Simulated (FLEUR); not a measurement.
# How all numerical settings together moves the magnetism of BeCo, part 3 of 3

Two starts of BeCo are run at each rung of all numerical settings together. Which rung is enough?

FLEUR MaX-R8.1; PBE; all-electron FLAPW, Dirac cores, scalar-relativistic bands.

So far, largest spin moment in the muffin-tin sphere (μB): step 4 (rung 2 (Kmax 3.2 1/bohr, mesh 8×8×8), start ferro +) 0.443; step 6 (rung 3 (Kmax 4 1/bohr, mesh 10×10×10), start ferro +) 0.447.

## 7. Rung 3 (Kmax 4 1/bohr, mesh 5×10×10), start antiferro q=(1/2,1/2,1/2) +-

The k list default-1 (kpts.xml, not shown) is a Γ-centred 5×10×10 mesh.

Input file inp.xml:

```
<?xml version="1.0" encoding="UTF-8" standalone="no"?>
<fleurInput fleurInputVersion="0.39">
   <comment>
      BeCo
   </comment>
   <calculationSetup>
      <cutoffs Kmax="4.0" Gmax="12.0" GmaxXC="12.0" numbands="0"/>
      <scfLoop itmax="90" minDistance="0.00002" maxIterBroyd="15" imix="Anderson" alpha="0.05" precondParam="0.0" spinf="2.0" sdNocoIR="T"/>
      <coreElectrons ctail="T" frcor="F" kcrel="0" coretail_lmax="0"/>
      <xcFunctional name="pbe" relativisticCorrections="F"/>
      <magnetism jspins="2"/>
      <soc l_soc="F" theta="0.0" phi="0.0" spav="F"/>
      <expertModes spex="0" secvar="F"/>
      <geometryOptimization l_f="F" forcealpha="1.0" forcemix="BFGS" epsdisp="0.00001" epsforce="0.00001"/>
      <ldaU l_linMix="F" mixParam="0.05" spinf="1.0"/>
   </calculationSetup>
   <cell>
      <bzIntegration valenceElectrons="38.0" mode="hist" fermiSmearingEnergy="0.00183747">
         <kPointListSelection listName="default-1"/>
         <xi:include xmlns:xi="http://www.w3.org/2001/XInclude" href="kpts.xml"> </xi:include>
      </bzIntegration>
      <xi:include xmlns:xi="http://www.w3.org/2001/XInclude" href="sym.xml"> </xi:include>
      <bulkLattice scale="1.0">
         <bravaisMatrix>
            <row-1>    9.8492525614151987     0.0000000000000000     0.0000000000000000</row-1>
            <row-2>    4.9246262807075993     4.9246262807075993     0.0000000000000000</row-2>
            <row-3>    4.9246262807075993     0.0000000000000000     4.9246262807075993</row-3>
         </bravaisMatrix>
      </bulkLattice>
   </cell>
   <atomSpecies>
      <species name="Beryllium (Be)" element="Be" atomicNumber="4">
         <mtSphere radius="1.5" gridPoints="497" logIncrement="0.02"/>
         <atomicCutoffs lmax="8" lnonsphr="6"/>
         <electronConfig flipSpins="F">
            <coreConfig>(1s1/2)</coreConfig>
            <valenceConfig>(2s1/2)</valenceConfig>
         </electronConfig>
         <energyParameters s="2" p="2" d="3" f="4"/>
      </species>
      <species name="Cobalt (Co2.001" element="Co" atomicNumber="27">
         <mtSphere radius="2.4" gridPoints="793" logIncrement="0.015"/>
         <atomicCutoffs lmax="8" lnonsphr="6"/>
         <electronConfig flipSpins="F">
            <coreConfig>(1s1/2) (2s1/2) (2p1/2) (2p3/2)</coreConfig>
            <valenceConfig>(3s1/2) (3p1/2) (3p3/2) (4s1/2) (3d3/2) (3d5/2)</valenceConfig>
            <stateOccupation state="(3d3/2)" spinUp="1.5005" spinDown="1.2995"/>
            <stateOccupation state="(3d5/2)" spinUp="3.0" spinDown="1.2"/>
         </electronConfig>
         <energyParameters s="4" p="4" d="3" f="4"/>
         <lo type="SCLO" l="0" n="3" eDeriv="0"/>
         <lo type="SCLO" l="1" n="3" eDeriv="0"/>
      </species>
      <species name="Cobalt (Co-2.001" element="Co" atomicNumber="27">
         <mtSphere radius="2.4" gridPoints="793" logIncrement="0.015"/>
         <atomicCutoffs lmax="8" lnonsphr="6"/>
         <electronConfig flipSpins="F">
            <coreConfig>(1s1/2) (2s1/2) (2p1/2) (2p3/2)</coreConfig>
            <valenceConfig>(3s1/2) (3p1/2) (3p3/2) (4s1/2) (3d3/2) (3d5/2)</valenceConfig>
            <stateOccupation state="(3d3/2)" spinUp="1.2995" spinDown="1.5005"/>
            <stateOccupation state="(3d5/2)" spinUp="1.2" spinDown="3.0"/>
         </electronConfig>
         <energyParameters s="4" p="4" d="3" f="4"/>
         <lo type="SCLO" l="0" n="3" eDeriv="0"/>
         <lo type="SCLO" l="1" n="3" eDeriv="0"/>
      </species>
   </atomSpecies>
   <atomGroups>
      <atomGroup species="Beryllium (Be)">
         <relPos label="                   1">-1.000/4.000 .0000000000 .0000000000</relPos>
         <relPos label="                   2">1.000/4.000 .0000000000 .0000000000</relPos>
         <force calculate="T" relaxXYZ="TTT"/>
      </atomGroup>
      <atomGroup species="Cobalt (Co2.001">
         <relPos label="                   3">1.000/2.000 1.000/2.000 1.000/2.000</relPos>
         <force calculate="T" relaxXYZ="TTT"/>
      </atomGroup>
      <atomGroup species="Cobalt (Co-2.001">
         <relPos label="                   4">.0000000000 1.000/2.000 1.000/2.000</relPos>
         <force calculate="T" relaxXYZ="TTT"/>
      </atomGroup>
   </atomGroups>
   <output dos="F" band="F" slice="F">
      <bandDOS minEnergy="-.5*Htr" maxEnergy="0.5*Htr" sigma="0.015" storeEVData="T"/>
      <plotting iplot="0" polar="F">
         <plot TwoD="T" vec1="  1.0  0.0  0.0" vec2="  0.0  1.0  0.0" vec3="  0.0  0.0  1.0" zero="  0.0  0.0  0.0" file="plot"/>
      </plotting>
      <moessbauerParams electricFieldGradient="F" isomerShift="F" coreHyperfine="F" valenceHyperfine="F"/>
   </output>
</fleurInput>
```

Input file crystal.txt:

```
BeCo
&input film=F cartesian=F /
5.21200000000  0.00000000000  0.00000000000
2.60600000000  2.60600000000  0.00000000000
2.60600000000  0.00000000000  2.60600000000
1.8897261246
1.0 1.0 1.0

4
4 0.00000000000  0.00000000000  0.00000000000
4 0.50000000000  0.00000000000  0.00000000000
27 0.75000000000  0.50000000000  0.50000000000 : 2.001
27 0.25000000000  0.50000000000  0.50000000000 : -2.001

&kpt div1=5 div2=10 div3=10 gamma=T /
```

On the command line:

```sh
$ OMP_NUM_THREADS=1 inpgen -f crystal.txt > inpgen.log  # inp.xml is then edited as shown
$ OMP_NUM_THREADS=1 mpirun -n 4 fleur_MPI > fleur.log
```

What it wrote:

```text
[banner, memory and clock lines left out]
Welcome to FLEUR        (www.flapw.de)
      MaX-Release 8.1          (www.max-centre.eu)

 ========== k-point set info ==========
 Selected k-point list: default-1
 k-point list type: mesh
 0 x 0 x 0
 Number of k points: 64

 [... set-up left out ...]
 Iteration:     1   Distance:      24.37700918 me/bohr^3
Nuclear radius smaller than smallest radial mesh point for atom type 1 -- skipping its core isomer shift
 Iteration:     2   Distance:      23.95180184 me/bohr^3
[...]
<sumOfEigenvalues value="    -1617.5714193773">
               <coreElectrons value="-1588.5538760676"/>
               <valenceElectrons value="-29.0175433098"/>
            </sumOfEigenvalues>
         [... left out ...]
            <freeEnergy value="-2816.5406303248"/>
            <extrapolationTo0K value="-2816.5399412107"/>
         </totalEnergy>
         <densityConvergence units="me/bohr^3">
            <chargeDensity spin="1" distance="0.0000034839"/>
            <chargeDensity spin="2" distance="0.0000034832"/>
            <overallChargeDensity distance="0.0000056106"/>
            <spinDensity distance="0.0000041304"/>
         </densityConvergence>
      </iteration>
```

It took 38 s on 4 MPI ranks of Intel Xeon Platinum 8488C (Sapphire Rapids), shared host; peak memory 0.29 GiB; 2.5 min of CPU time.

Read from the output:

| Property | Result |
| --- | --- |
| free energy | -76641.9750 eV |
| program's band gap on this mesh (in a metal only a level spacing) | 1.00e-10 eV |
| final state | non-magnetic |

This start lies +5.7 meV a seeded atom from the first, a change of -6.0 meV since rung 2; its moments have collapsed.

## 8. Rung 4 (Kmax 4.6 1/bohr, mesh 14×14×14), start ferro +

The k list default-1 (kpts.xml, not shown) is a Γ-centred 14×14×14 mesh.

Input file inp.xml:

```
<?xml version="1.0" encoding="UTF-8" standalone="no"?>
<fleurInput fleurInputVersion="0.39">
   <comment>
      BeCo
   </comment>
   <calculationSetup>
      <cutoffs Kmax="4.6" Gmax="13.8" GmaxXC="13.8" numbands="0"/>
      <scfLoop itmax="90" minDistance="0.00002" maxIterBroyd="15" imix="Anderson" alpha="0.05" precondParam="0.0" spinf="2.0" sdNocoIR="T"/>
      <coreElectrons ctail="T" frcor="F" kcrel="0" coretail_lmax="0"/>
      <xcFunctional name="pbe" relativisticCorrections="F"/>
      <magnetism jspins="2"/>
      <soc l_soc="F" theta="0.0" phi="0.0" spav="F"/>
      <expertModes spex="0" secvar="F"/>
      <geometryOptimization l_f="F" forcealpha="1.0" forcemix="BFGS" epsdisp="0.00001" epsforce="0.00001"/>
      <ldaU l_linMix="F" mixParam="0.05" spinf="1.0"/>
   </calculationSetup>
   <cell>
      <bzIntegration valenceElectrons="19.0" mode="hist" fermiSmearingEnergy="0.00183747">
         <kPointListSelection listName="default-1"/>
         <xi:include xmlns:xi="http://www.w3.org/2001/XInclude" href="kpts.xml"> </xi:include>
      </bzIntegration>
      <xi:include xmlns:xi="http://www.w3.org/2001/XInclude" href="sym.xml"> </xi:include>
      <bulkLattice scale="1.0">
         <bravaisMatrix>
            <row-1>    4.9246262807075993     0.0000000000000000     0.0000000000000000</row-1>
            <row-2>    0.0000000000000000     4.9246262807075993     0.0000000000000000</row-2>
            <row-3>    0.0000000000000000     0.0000000000000000     4.9246262807075993</row-3>
         </bravaisMatrix>
      </bulkLattice>
   </cell>
   <atomSpecies>
      <species name="Beryllium (Be)" element="Be" atomicNumber="4">
         <mtSphere radius="1.5" gridPoints="497" logIncrement="0.02"/>
         <atomicCutoffs lmax="10" lnonsphr="8"/>
         <electronConfig flipSpins="F">
            <coreConfig>(1s1/2)</coreConfig>
            <valenceConfig>(2s1/2)</valenceConfig>
         </electronConfig>
         <energyParameters s="2" p="2" d="3" f="4"/>
      </species>
      <species name="Cobalt (Co2.001" element="Co" atomicNumber="27">
         <mtSphere radius="2.4" gridPoints="793" logIncrement="0.015"/>
         <atomicCutoffs lmax="10" lnonsphr="8"/>
         <electronConfig flipSpins="F">
            <coreConfig>(1s1/2) (2s1/2) (2p1/2) (2p3/2)</coreConfig>
            <valenceConfig>(3s1/2) (3p1/2) (3p3/2) (4s1/2) (3d3/2) (3d5/2)</valenceConfig>
            <stateOccupation state="(3d3/2)" spinUp="1.5005" spinDown="1.2995"/>
            <stateOccupation state="(3d5/2)" spinUp="3.0" spinDown="1.2"/>
         </electronConfig>
         <energyParameters s="4" p="4" d="3" f="4"/>
         <lo type="SCLO" l="0" n="3" eDeriv="0"/>
         <lo type="SCLO" l="1" n="3" eDeriv="0"/>
      </species>
   </atomSpecies>
   <atomGroups>
      <atomGroup species="Beryllium (Be)">
         <relPos label="                   1">.0000000000 .0000000000 .0000000000</relPos>
         <force calculate="T" relaxXYZ="TTT"/>
      </atomGroup>
      <atomGroup species="Cobalt (Co2.001">
         <relPos label="                   2">1.000/2.000 1.000/2.000 1.000/2.000</relPos>
         <force calculate="T" relaxXYZ="TTT"/>
      </atomGroup>
   </atomGroups>
   <output dos="F" band="F" slice="F">
      <bandDOS minEnergy="-.5*Htr" maxEnergy="0.5*Htr" sigma="0.015" storeEVData="T"/>
      <plotting iplot="0" polar="F">
         <plot TwoD="T" vec1="  1.0  0.0  0.0" vec2="  0.0  1.0  0.0" vec3="  0.0  0.0  1.0" zero="  0.0  0.0  0.0" file="plot"/>
      </plotting>
      <moessbauerParams electricFieldGradient="F" isomerShift="F" coreHyperfine="F" valenceHyperfine="F"/>
   </output>
</fleurInput>
```

Input file crystal.txt:

```
BeCo
&input film=F cartesian=F /
2.60600000000  0.00000000000  0.00000000000
0.00000000000  2.60600000000  0.00000000000
0.00000000000  0.00000000000  2.60600000000
1.8897261246
1.0 1.0 1.0

2
4 0.00000000000  0.00000000000  0.00000000000
27 0.50000000000  0.50000000000  0.50000000000 : 2.001

&kpt div1=14 div2=14 div3=14 gamma=T /
```

What it wrote:

```text
[banner, memory and clock lines left out]
Welcome to FLEUR        (www.flapw.de)
      MaX-Release 8.1          (www.max-centre.eu)

 ========== k-point set info ==========
 Selected k-point list: default-1
 k-point list type: mesh
 14 x 14 x 14
 Number of k points: 120

 [... set-up left out ...]
 Iteration:     1   Distance:      23.69095869 me/bohr^3
Nuclear radius smaller than smallest radial mesh point for atom type 1 -- skipping its core isomer shift
 Iteration:     2   Distance:      23.49752877 me/bohr^3
[...]
<sumOfEigenvalues value="     -808.2676497389">
               <coreElectrons value="-794.0727336021"/>
               <valenceElectrons value="-14.1949161367"/>
            </sumOfEigenvalues>
         [... left out ...]
            <freeEnergy value="-1408.2710667382"/>
            <extrapolationTo0K value="-1408.2707893656"/>
         </totalEnergy>
         <densityConvergence units="me/bohr^3">
            <chargeDensity spin="1" distance="0.0000098351"/>
            <chargeDensity spin="2" distance="0.0000055357"/>
            <overallChargeDensity distance="0.0000090949"/>
            <spinDensity distance="0.0000131160"/>
         </densityConvergence>
      </iteration>
```

It took 34 s on 4 MPI ranks; peak memory 0.26 GiB; 2.3 min of CPU time.

Read from the output:

| Quantity | Value |
| --- | --- |
| free energy | -38321.0079 eV |
| program's band gap on this mesh (in a metal only a level spacing) | 0.01539 eV |
| magnetization | 0.3796 μB |
| final state | ferromagnetic |
| largest moment | 0.4136 μB |

The largest moment moves by -0.03 μB from rung 3, at 2.5 times its CPU time.

## 9. Rung 4 (Kmax 4.6 1/bohr, mesh 7×14×14), start antiferro q=(1/2,1/2,1/2) +-

The k list default-1 (kpts.xml, not shown) is a Γ-centred 7×14×14 mesh.

Edit inp.xml of step 8 so:

```diff
@@ -17,3 +17,3 @@
    <cell>
-      <bzIntegration valenceElectrons="19.0" mode="hist" fermiSmearingEnergy="0.00183747">
+      <bzIntegration valenceElectrons="38.0" mode="hist" fermiSmearingEnergy="0.00183747">
          <kPointListSelection listName="default-1"/>
@@ -24,5 +24,5 @@
          <bravaisMatrix>
-            <row-1>    4.9246262807075993     0.0000000000000000     0.0000000000000000</row-1>
-            <row-2>    0.0000000000000000     4.9246262807075993     0.0000000000000000</row-2>
-            <row-3>    0.0000000000000000     0.0000000000000000     4.9246262807075993</row-3>
+            <row-1>    9.8492525614151987     0.0000000000000000     0.0000000000000000</row-1>
+            <row-2>    4.9246262807075993     4.9246262807075993     0.0000000000000000</row-2>
+            <row-3>    4.9246262807075993     0.0000000000000000     4.9246262807075993</row-3>
          </bravaisMatrix>
@@ -53,2 +53,15 @@
       </species>
+      <species name="Cobalt (Co-2.001" element="Co" atomicNumber="27">
+         <mtSphere radius="2.4" gridPoints="793" logIncrement="0.015"/>
+         <atomicCutoffs lmax="10" lnonsphr="8"/>
+         <electronConfig flipSpins="F">
+            <coreConfig>(1s1/2) (2s1/2) (2p1/2) (2p3/2)</coreConfig>
+            <valenceConfig>(3s1/2) (3p1/2) (3p3/2) (4s1/2) (3d3/2) (3d5/2)</valenceConfig>
+            <stateOccupation state="(3d3/2)" spinUp="1.2995" spinDown="1.5005"/>
+            <stateOccupation state="(3d5/2)" spinUp="1.2" spinDown="3.0"/>
+         </electronConfig>
+         <energyParameters s="4" p="4" d="3" f="4"/>
+         <lo type="SCLO" l="0" n="3" eDeriv="0"/>
+         <lo type="SCLO" l="1" n="3" eDeriv="0"/>
+      </species>
    </atomSpecies>
@@ -56,3 +69,4 @@
       <atomGroup species="Beryllium (Be)">
-         <relPos label="                   1">.0000000000 .0000000000 .0000000000</relPos>
+         <relPos label="                   1">-1.000/4.000 .0000000000 .0000000000</relPos>
+         <relPos label="                   2">1.000/4.000 .0000000000 .0000000000</relPos>
          <force calculate="T" relaxXYZ="TTT"/>
@@ -60,3 +74,7 @@
       <atomGroup species="Cobalt (Co2.001">
-         <relPos label="                   2">1.000/2.000 1.000/2.000 1.000/2.000</relPos>
+         <relPos label="                   3">1.000/2.000 1.000/2.000 1.000/2.000</relPos>
+         <force calculate="T" relaxXYZ="TTT"/>
+      </atomGroup>
+      <atomGroup species="Cobalt (Co-2.001">
+         <relPos label="                   4">.0000000000 1.000/2.000 1.000/2.000</relPos>
          <force calculate="T" relaxXYZ="TTT"/>
```

Input file crystal.txt:

```
BeCo
&input film=F cartesian=F /
5.21200000000  0.00000000000  0.00000000000
2.60600000000  2.60600000000  0.00000000000
2.60600000000  0.00000000000  2.60600000000
1.8897261246
1.0 1.0 1.0

4
4 0.00000000000  0.00000000000  0.00000000000
4 0.50000000000  0.00000000000  0.00000000000
27 0.75000000000  0.50000000000  0.50000000000 : 2.001
27 0.25000000000  0.50000000000  0.50000000000 : -2.001

&kpt div1=7 div2=14 div3=14 gamma=T /
```

What it wrote:

```text
[banner, memory and clock lines left out]
Welcome to FLEUR        (www.flapw.de)
      MaX-Release 8.1          (www.max-centre.eu)

 ========== k-point set info ==========
 Selected k-point list: default-1
 k-point list type: mesh
 7 x 14 x 14
 Number of k points: 144

 [... set-up left out ...]
 Iteration:     1   Distance:      24.21056493 me/bohr^3
Nuclear radius smaller than smallest radial mesh point for atom type 1 -- skipping its core isomer shift
 Iteration:     2   Distance:      23.77897474 me/bohr^3
[...]
<sumOfEigenvalues value="    -1616.5169592769">
               <coreElectrons value="-1588.1409820752"/>
               <valenceElectrons value="-28.3759772017"/>
            </sumOfEigenvalues>
         [... left out ...]
            <freeEnergy value="-2816.5415031001"/>
            <extrapolationTo0K value="-2816.5407164949"/>
         </totalEnergy>
         <densityConvergence units="me/bohr^3">
            <chargeDensity spin="1" distance="0.0000129762"/>
            <chargeDensity spin="2" distance="0.0000128915"/>
            <overallChargeDensity distance="0.0000168519"/>
            <spinDensity distance="0.0000196255"/>
         </densityConvergence>
      </iteration>
```

Run time: 2.6 min. Hardware: 4 MPI ranks; peak memory 0.36 GiB; 10 min of CPU time.

Read from the output:

```
free energy                                                       : -76641.9987 eV
program's band gap on this mesh (in a metal only a level spacing) : 3.94e-8 eV
final state                                                       : non-magnetic
```

This start lies +8.6 meV a seeded atom from the first, a change of +2.8 meV since rung 3; its moments have collapsed.

## 10. The rungs together

Ladder, by row:

```
rung  Kmax (1/bohr)      mesh  lmax, lnonsphr  state from the first start  state from the second start  second less first (meV a seeded atom)  moment, first (μB)  moment, second (μB)  CPU time (s), all starts
   1            2.6     4x4x4            6, 4                non-magnetic                 non-magnetic                               -0.08736                   0                    0                     45.38
   2            3.2     8x8x8            6, 6               ferromagnetic                 non-magnetic                                  11.71              0.4432                    0                     79.54
   3              4  10x10x10            8, 6               ferromagnetic                 non-magnetic                                  5.735              0.4465                    0                     203.3
   4            4.6  14x14x14           10, 8               ferromagnetic                 non-magnetic                                  8.577              0.4136                    0                     753.8
```

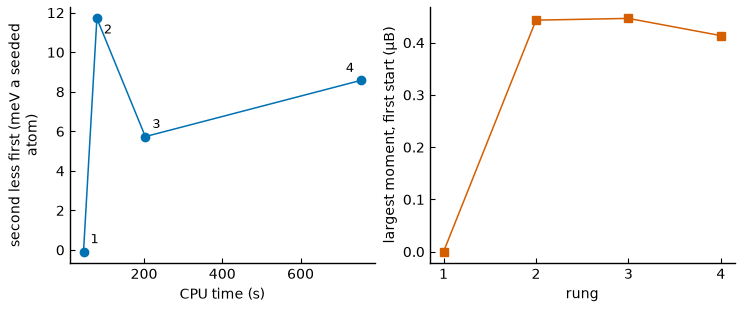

Result against cost, rungs numbered as in the table, and the moment by rung.

## 11. Summary of results

- range of the moment in the table, first start: 0 to 0.447 μB
- range of CPU time: 45 s to 13 min
- range of the energy difference: -0.0874 to 11.7 meV a seeded atom

In words: Only the last rung can serve as the reference, and the rung before it is still 2.8 meV away, so convergence is not shown. Differences are of free energies, so a wide smearing enters them. The end states change along the ladder, as the table shows.

[Logs and program files are shortened in this print: banners, set-up blocks, solver, clock and traceback lines can be left out without a mark of their own.]

[Logs are printed without paths, hosts, clocks, repeated set-up lines and the standing remarks that a program may print on its own settings, such as how far it seeks lower states.]

[Hosts, paths, dates, database ids (printed as entryN), source tags and the programs' standing remarks are cut or masked in the printed files.]

[Where a cell is said to come from a database of computed structures, the database is the Materials Project.]
